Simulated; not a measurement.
**Run report: AlInSb$_{2}$, single-point calculation**

- system: AlInSb$_{2}$ (8 atoms in the cell)
- method: DFT, PBEsol, plane waves, PAW, PAW set soft_1, no spin polarisation

The structure derives from a Materials Project entry. Some settings of this run were made unusual or wrong on purpose.

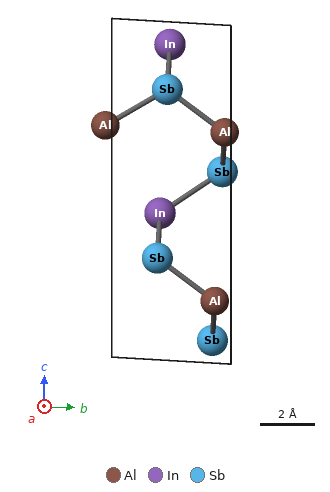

The structure as given in the input (ball-and-stick view of the cell of the calculation, set on other vectors, along the a axis). An atom can appear more than once, as a periodic image. Near neighbours in the periodic cell (some may lie outside the picture): Al has 4 Sb at 2.68 Å; In has 3 Sb at 2.70 to 2.80 Å; In has 4 Sb at 2.80 Å; Sb has 2 Al at 2.68 Å and 1 In at 2.70 Å; Sb has 2 Al at 2.68 Å and 2 In at 2.80 Å.

## Input file
```yaml
crystal:
  lattice:
    - [-4.4780919086, 0.0, 0.0]
    - [0.0, -4.4780919086, 0.0]
    - [-0.7463486514, -1.4926973029, 12.6626591828]
  atoms:
    - { symbol: Al, position: [0.9472333333, -0.1055333333, 0.3166] }
    - { symbol: Al, position: [0.8639, -0.2722, 0.8166] }
    - { symbol: In, position: [0.4889, 0.4778, 0.0666] }
    - { symbol: In, position: [0.4055666667, 0.3111333333, 0.5666] }
    - { symbol: Sb, position: [-0.1555630495, 0.188873901, 0.9333782971] }
    - { symbol: Sb, position: [-0.0722297162, 0.3555405676, 0.4333782971] }
    - { symbol: Sb, position: [0.4666963828, -0.0666072343, 0.1998217029] }
    - { symbol: Sb, position: [0.3833630495, -0.233273901, 0.6998217029] }
basis:
  ecutwfc: 420
kpoints:
  mp_grid: { grid: [8, 8, 3] }
hamiltonian:
  xc: pbesol
  pseudopotentials: { kind: paw, paw: { folder: soft_1 } }
scf:
  occupations: { method: gaussian, width: 0.05 }
  convergence: { dr2_threshold: 1.0e-16 }
  max_iter: 80
output:
  forces: true
  eigenvalues: true
  stress: true
```

Launched with:
```bash
dft run input.yaml --threads 2 --pin off --max-ram 4096MiB --backend cpu --events-out ev --progress --plain --runs-dir out
```

## Output
```
Warning: [file] the record states the generating functional pbe (its physics header spells it `PBE`), which answers neither for hamiltonian.xc's functional nor for the pbesol family's — results may be inconsistent (PPs are generated against a specific XC)
Warning: [file] the record states the generating functional pbe (its physics header spells it `PBE`), which answers neither for hamiltonian.xc's functional nor for the pbesol family's — results may be inconsistent (PPs are generated against a specific XC)
Warning: [file] the record states the generating functional pbe (its physics header spells it `PBE`), which answers neither for hamiltonian.xc's functional nor for the pbesol family's — results may be inconsistent (PPs are generated against a specific XC)
Engine: dft, aarch64-unknown-linux-gnu
Pseudopotentials: kind: paw
Pseudopotential: Al, paw, valence charge 3, recommended cutoff 420 eV (normal), [file]
Pseudopotential: In, paw, valence charge 13, recommended cutoff 420 eV (normal), [file]
Pseudopotential: Sb, paw, valence charge 15, recommended cutoff 420 eV (normal), [file]
Functional definition: PBEsol
  exchange = pbesol_x
  correlation = pbesol_c
Crystal: 8 atoms, lattice volume = 253.928 Å³
Basis set: ecut = 420 eV, 4985 PW (Γ), exchange–correlation on 60×60×180 points (8 copies of the dense FFT grid, shifted against one another)
Bands: 56, of which v1, the nominal top of the filled ones, is band 46 counted from 1 (45 counted from 0)
Symmetry: 1 space group operations
Space group: P1 (ITA 1), of the structure as read, at distance tolerance 6.3e-5 Å
k-points: 98 of 192 (time reversal used)
Non-local potential: Al, projectors of the file, l = 0: 2, l = 1: 2, l = 2: 1
Non-local potential: In, projectors of the file, l = 0: 2, l = 1: 2, l = 2: 2, l = 3: 1
Non-local potential: Sb, projectors of the file, l = 0: 2, l = 1: 2, l = 2: 2, l = 3: 1
PAW form: soft (Blöchl's): semilocal exchange-correlation on the pseudo side does not see the compensation charge
PAW frozen core: Al, regenerated for the run's functional, and the local potential with it (the file was generated under x = pbe(κ = 0.804, μ = 0.2195149727645171), c = pbe(β = 0.06672455060314922))
PAW frozen core: In, regenerated for the run's functional, and the local potential with it (the file was generated under x = pbe(κ = 0.804, μ = 0.2195149727645171), c = pbe(β = 0.06672455060314922))
PAW frozen core: Sb, regenerated for the run's functional, and the local potential with it (the file was generated under x = pbe(κ = 0.804, μ = 0.2195149727645171), c = pbe(β = 0.06672455060314922))
PAW one-centre angular grid: Al, 110 points (default); XC on 64 Gauss nodes
PAW one-centre angular grid: In, 590 points (default); XC on 64 Gauss nodes
PAW one-centre angular grid: Sb, 590 points (default); XC on 64 Gauss nodes
Initial density: superposition of atomic densities (chi_scale 0.1, normalization cell, long waves kept (reshape's long-wave potential 0.01 eV rms))
Initial wavefunctions: pseudopotential atomic-orbital guess
Functional: x = pbesol(κ = 0.804, μ = 0.12345679012345678), c = pbesol(β = 0.046)
SCF iter   1: F=—  HF=-37732.414595 eV  |F-HF|=—  |Δ(HF+E_count)|=         —  Δρ=2.38e-2  dr2=1.53e0  ethr=3.10e-3  ⟨swp⟩=7.6  Hψ=24231  notcnv=0  defer=27
preconditioner: auto → Kerker (q_TF=auto, 2.304 Å⁻¹)  [metal: Δε(μ)=0.027 eV  Ē_g=11.172 eV  σ=0.050 eV  W_gap=0.29  n_scr=56 (ndim 8)  ℏωp=16.8 eV  f_vac=0.000  D(μ)=1.10/eV (n_scr^D=2)]
SCF iter   2: F=—  HF=-37732.234374 eV  |F-HF|=—  |Δ(HF+E_count)|=   1.80e-1  Δρ=1.53e-2  dr2=7.21e-1  ethr=1.66e-3  ⟨swp⟩=1.7  Hψ=6448  notcnv=0  defer=138
SCF iter   3: F=—  HF=-37732.085074 eV  |F-HF|=—  |Δ(HF+E_count)|=   1.49e-1  Δρ=2.40e-3  dr2=4.45e-2  ethr=7.83e-4  ⟨swp⟩=2.9  Hψ=7074  notcnv=0  defer=412
SCF iter   4: F=—  HF=-37732.086485 eV  |F-HF|=—  |Δ(HF+E_count)|=   1.41e-3  Δρ=1.01e-3  dr2=9.82e-3  ethr=4.83e-5  ⟨swp⟩=2.4  Hψ=6963  notcnv=0  defer=413
SCF iter   5: F=—  HF=-37732.087685 eV  |F-HF|=—  |Δ(HF+E_count)|=   1.20e-3  Δρ=4.27e-4  dr2=1.96e-3  ethr=1.07e-5  ⟨swp⟩=2.1  Hψ=7313  notcnv=0  defer=413
SCF iter   6: F=—  HF=-37732.087881 eV  |F-HF|=—  |Δ(HF+E_count)|=   1.96e-4  Δρ=1.45e-4  dr2=3.58e-4  ethr=2.14e-6  ⟨swp⟩=2.4  Hψ=7092  notcnv=0  defer=413
SCF iter   7: F=—  HF=-37732.087879 eV  |F-HF|=—  |Δ(HF+E_count)|=   2.53e-6  Δρ=6.22e-5  dr2=9.34e-5  ethr=3.89e-7  ⟨swp⟩=2.0  Hψ=6030  notcnv=0  defer=413
SCF iter   8: F=—  HF=-37732.087888 eV  |F-HF|=—  |Δ(HF+E_count)|=   9.52e-6  Δρ=3.52e-5  dr2=1.50e-5  ethr=1.02e-7  ⟨swp⟩=2.4  Hψ=6803  notcnv=0  defer=413
SCF iter   9: F=—  HF=-37732.087888 eV  |F-HF|=—  |Δ(HF+E_count)|=   4.85e-8  Δρ=1.43e-5  dr2=2.45e-6  ethr=1.63e-8  ⟨swp⟩=2.0  Hψ=8954  notcnv=0  defer=413
SCF iter  10: F=—  HF=-37732.087863 eV  |F-HF|=—  |Δ(HF+E_count)|=   2.56e-5  Δρ=5.54e-6  dr2=5.08e-7  ethr=2.66e-9  ⟨swp⟩=2.0  Hψ=9309  notcnv=0  defer=413
SCF iter  11: F=—  HF=-37732.087863 eV  |F-HF|=—  |Δ(HF+E_count)|=   2.12e-9  Δρ=2.60e-6  dr2=1.38e-7  ethr=5.52e-10  ⟨swp⟩=2.8  Hψ=7340  notcnv=0  defer=413
SCF iter  12: F=—  HF=-37732.087863 eV  |F-HF|=—  |Δ(HF+E_count)|=   6.87e-9  Δρ=1.35e-6  dr2=2.09e-8  ethr=1.50e-10  ⟨swp⟩=2.5  Hψ=7282  notcnv=0  defer=413
SCF iter  13: F=—  HF=-37732.087863 eV  |F-HF|=—  |Δ(HF+E_count)|=   1.46e-9  Δρ=5.94e-7  dr2=3.85e-9  ethr=2.27e-11  ⟨swp⟩=2.1  Hψ=7640  notcnv=0  defer=413
SCF iter  14: F=—  HF=-37732.087863 eV  |F-HF|=—  |Δ(HF+E_count)|=  1.38e-10  Δρ=2.69e-7  dr2=4.67e-10  ethr=4.18e-12  ⟨swp⟩=2.0  Hψ=7626  notcnv=0  defer=413
SCF iter  15: F=—  HF=-37732.087863 eV  |F-HF|=—  |Δ(HF+E_count)|=  7.28e-11  Δρ=1.16e-7  dr2=1.16e-10  ethr=5.08e-13 (applied; sched 1.00e-12)  ⟨swp⟩=2.0  Hψ=7624  notcnv=0  defer=413
SCF iter  16: F=—  HF=-37732.087863 eV  |F-HF|=—  |Δ(HF+E_count)|=  1.46e-11  Δρ=5.37e-8  dr2=2.48e-11  ethr=1.27e-13 (applied; sched 1.00e-12)  ⟨swp⟩=2.0  Hψ=7622  notcnv=0  defer=413
SCF iter  17: F=—  HF=-37732.087863 eV  |F-HF|=—  |Δ(HF+E_count)|=  7.28e-12  Δρ=2.36e-8  dr2=8.36e-12  ethr=2.70e-14 (applied; sched 1.00e-12)  ⟨swp⟩=2.0  Hψ=7557  notcnv=0  defer=413
SCF iter  18: F=—  HF=-37732.087863 eV  |F-HF|=—  |Δ(HF+E_count)|=  1.46e-11  Δρ=1.12e-8  dr2=2.13e-12  ethr=9.09e-15 (applied; sched 1.00e-12)  ⟨swp⟩=2.9  Hψ=8590  notcnv=0  defer=413
SCF iter  19: F=—  HF=-37732.087863 eV  |F-HF|=—  |Δ(HF+E_count)|=  7.28e-12  Δρ=6.16e-9  dr2=4.47e-13  ethr=2.32e-15 (applied; sched 1.00e-12)  ⟨swp⟩=2.0  Hψ=8854  notcnv=0  defer=413
SCF iter  20: F=—  HF=-37732.087863 eV  |F-HF|=—  |Δ(HF+E_count)|=    0.00e0  Δρ=2.77e-9  dr2=1.10e-13  ethr=4.86e-16 (applied; sched 1.00e-12)  ⟨swp⟩=2.0  Hψ=8917  notcnv=0  defer=413
SCF iter  21: F=—  HF=-37732.087863 eV  |F-HF|=—  |Δ(HF+E_count)|=  7.28e-12  Δρ=1.36e-9  dr2=2.23e-14  ethr=1.20e-16 (applied; sched 1.00e-12)  ⟨swp⟩=2.5  Hψ=7636  notcnv=0  defer=413
SCF iter  22: F=—  HF=-37732.087863 eV  |F-HF|=—  |Δ(HF+E_count)|=  1.46e-11  Δρ=6.30e-10  dr2=3.59e-15  ethr=2.42e-17 (applied; sched 1.00e-12)  ⟨swp⟩=3.0  Hψ=9639  notcnv=0  defer=413
SCF iter  23: F=—  HF=-37732.087863 eV  |F-HF|=—  |Δ(HF+E_count)|=  7.28e-12  Δρ=2.76e-10  dr2=9.14e-16  ethr=3.90e-18 (applied; sched 1.00e-12)  ⟨swp⟩=2.0  Hψ=7666  notcnv=0  defer=413
SCF iter  24: F=—  HF=-37732.087863 eV  |F-HF|=—  |Δ(HF+E_count)|=    0.00e0  Δρ=1.19e-10  dr2=2.51e-16  ethr=9.93e-19 (applied; sched 1.00e-12)  ⟨swp⟩=2.0  Hψ=7625  notcnv=0  defer=413
SCF iter  25: F=-37732.087863 eV  HF=-37732.087863 eV  |F-HF|=1.46e-11  |Δ(HF+E_count)|=    0.00e0  Δρ=6.07e-11  dr2=6.50e-17  ethr=1.00e-12  ⟨swp⟩=9.9  Hψ=17484  notcnv=0
SCF 1 converged in 25 iterations: F = -37732.087863 eV  dr2 = 6.50e-17
  greatest PAW one-centre occupation: 0.996 electrons in one spin orbital (limit 2), on the Sb atom at site 4 (counted from 0), in its partial waves of l = 2
```

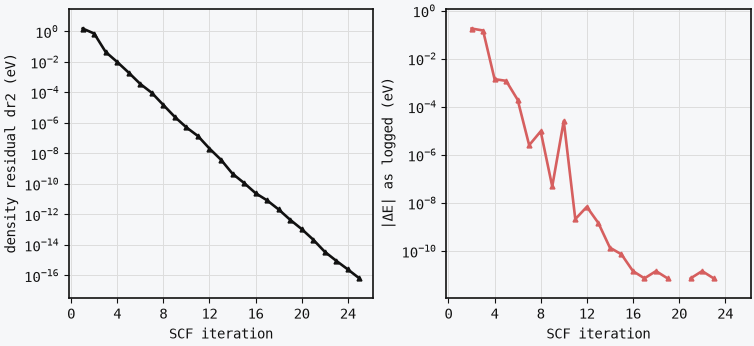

Convergence of the self-consistent field: density residual dr2 and size of the energy change against the SCF iteration. The residual falls at every step.

```
SCF converged after 25 iterations
Free energy (F): -37732.087863 eV
Harris-Foulkes:  -37732.087863 eV  (|F-HF|=1.46e-11)
Internal energy: -37732.084860 eV  (E = F + TS)
E sigma→0 (E₀):  -37732.086361 eV
Entropy (-TS):   -0.003003 eV (-0.375 meV/atom)
Fermi energy:    6.900930 eV
--- Per-component energies (eV) ---
  E_band       = -943.330946
  E_kinetic    = 1135.590224
  E_local      = -10325.794655  (includes V_loc(G=0)·N_el)
  E_nonlocal   = 2247.827107
  E_hartree    = 4300.034465
  E_xc         = -746.588038
  E_vxc        = -595.747045  (∫ρ·V_xc dr)
  E_paw        = -27068.468793  (= ΣΔE_a)
  E_vpaw       = -2005.276285  (= ΣTr[D̂ρ^β])
  E_aug_tail   = 0.000776  (compensation charges beyond the density's cutoff)
  E_ewald      = -7276.523452
  E_core_change = 1.837505  (= ΣΔE_core)
  E_smearing   = -0.003003  (= −TS)
  E_closure    = 0.000000  (closes the sum)
  Σ components = -37732.087863   (vs F -37732.087863, Δ=0.00e0)
--- Forces (eV/Å), atoms counted from 1 ---
  atom   1  Al    -0.07088863     0.23505161     0.18710739
  atom   2  Al     0.07248124     0.38182231    -0.20264695
  atom   3  In     0.73756009     0.02797983    -0.01818418
  atom   4  In    -0.00631295     0.12032290     0.04982225
  atom   5  Sb    -1.06053282    -0.54982176    -0.25788410
  atom   6  Sb     0.04659293    -0.03434900    -0.09109267
  atom   7  Sb     0.27856880     0.08979375     0.39435429
  atom   8  Sb     0.00253159    -0.27079943    -0.06147600
  max |Σ_I F_I| component: 2.44e-7 eV/Å
--- Stress (GPa, compression-positive) ---
       -0.235724       0.044175       1.219257
        0.044175      -0.609072       1.322776
        1.219257       1.322777       1.691355
  P = ⅓ Tr σ = 0.2822 GPa (2.822 kbar)
--- Band table (eV; the first three rows and the last of 98) ---
  k-point 0: bands = ["-21.8037", "-21.7747", "-21.7679", "-21.7123", "-21.7086", "-21.5962", "-21.5945", "-21.5917", "-21.5757", "-21.5728", "-21.5699", "-21.5650", "-21.5355", "-21.5326", "-21.5256", "-21.5166", "-21.5050", "-21.5024", "-21.4954", "-21.4842", "-7.9435", "-7.9265", "-7.8478", "-7.8424", "-7.8158", "-7.6323", "-7.5689", "-7.5611", "-7.5106", "-7.4988", "-3.9570", "-3.2768", "-3.1566", "-1.9720", "1.0522", "2.8461", "3.6428", "4.5835", "4.6242", "4.7715", "5.0016", "5.6650", "5.9161", "6.2401", "6.6201", "6.7163", "7.0965", "7.9886", "8.1379", "8.3954", "8.4995", "8.9498", "9.3711", "9.4165", "10.4318", "10.5163"]
  k-point 1: bands = ["-21.8037", "-21.7747", "-21.7679", "-21.7123", "-21.7086", "-21.5962", "-21.5945", "-21.5917", "-21.5757", "-21.5728", "-21.5699", "-21.5650", "-21.5355", "-21.5326", "-21.5256", "-21.5166", "-21.5050", "-21.5024", "-21.4954", "-21.4842", "-7.9435", "-7.9265", "-7.8478", "-7.8424", "-7.8158", "-7.6323", "-7.5689", "-7.5611", "-7.5106", "-7.4988", "-3.8817", "-3.6034", "-2.7227", "-2.2048", "1.3858", "2.1955", "4.2224", "4.5658", "4.6362", "4.8488", "4.9527", "5.5467", "5.7383", "6.1143", "6.4747", "6.8390", "7.4492", "8.0207", "8.1304", "8.1895", "8.4642", "9.1021", "9.2463", "9.4447", "10.1590", "10.6049"]
  k-point 2: bands = ["-21.8037", "-21.7747", "-21.7677", "-21.7123", "-21.7086", "-21.5962", "-21.5944", "-21.5918", "-21.5757", "-21.5725", "-21.5696", "-21.5651", "-21.5354", "-21.5326", "-21.5253", "-21.5166", "-21.5050", "-21.5025", "-21.4955", "-21.4841", "-7.9480", "-7.9213", "-7.8522", "-7.8427", "-7.8128", "-7.6290", "-7.5688", "-7.5660", "-7.5093", "-7.5001", "-3.8637", "-3.2204", "-3.0546", "-1.9534", "1.0954", "2.4652", "3.3580", "4.1092", "4.6436", "4.7014", "5.0093", "5.1504", "5.5624", "6.0229", "6.6979", "6.9398", "7.5985", "8.0398", "8.4863", "8.5974", "8.9501", "9.1136", "9.6059", "9.8442", "10.3297", "10.5679"]
  k-point 97: bands = ["-21.8023", "-21.7758", "-21.7659", "-21.7100", "-21.7097", "-21.5968", "-21.5927", "-21.5920", "-21.5750", "-21.5693", "-21.5677", "-21.5662", "-21.5355", "-21.5323", "-21.5224", "-21.5176", "-21.5040", "-21.5024", "-21.4952", "-21.4834", "-7.9784", "-7.8828", "-7.8725", "-7.8539", "-7.7922", "-7.6194", "-7.6115", "-7.5359", "-7.5196", "-7.4990", "-2.3523", "-1.9895", "-1.9263", "-1.7818", "0.8390", "1.1167", "1.1667", "1.6155", "3.6026", "3.7740", "4.0176", "4.1851", "4.2462", "4.3077", "5.0417", "5.3953", "6.8559", "7.5236", "8.6371", "8.7166", "9.0712", "9.2986", "9.9608", "10.5802", "11.3740", "12.1223"]
```

## What the run reported

| quantity | value |
| --- | --- |
| outcome | converged |
| space group (tolerance 0.01 Å) | P1 (1) |
| electrons treated | 92 |
| free energy | −37732.0879 eV |
| Fermi energy | 6.901 eV |
| gap on the k-point mesh | none (metallic) |
| pressure | 0.28 GPa |
| largest force (length of the vector) | 1.222 eV/Å |
| hardware | 2 threads of Arm Neoverse N1, 98 GiB of memory available, shared host |
| wall time | 4.1 min (CPU time 8 min) |
| peak memory | 1.1 GiB |

## Notes

A setting was made wrong on purpose: an extremely tight threshold (`scf.convergence.dr2_threshold`). The threshold was met all the same, at the cost of more iterations. The program warns: the PAW datasets were made with another functional.
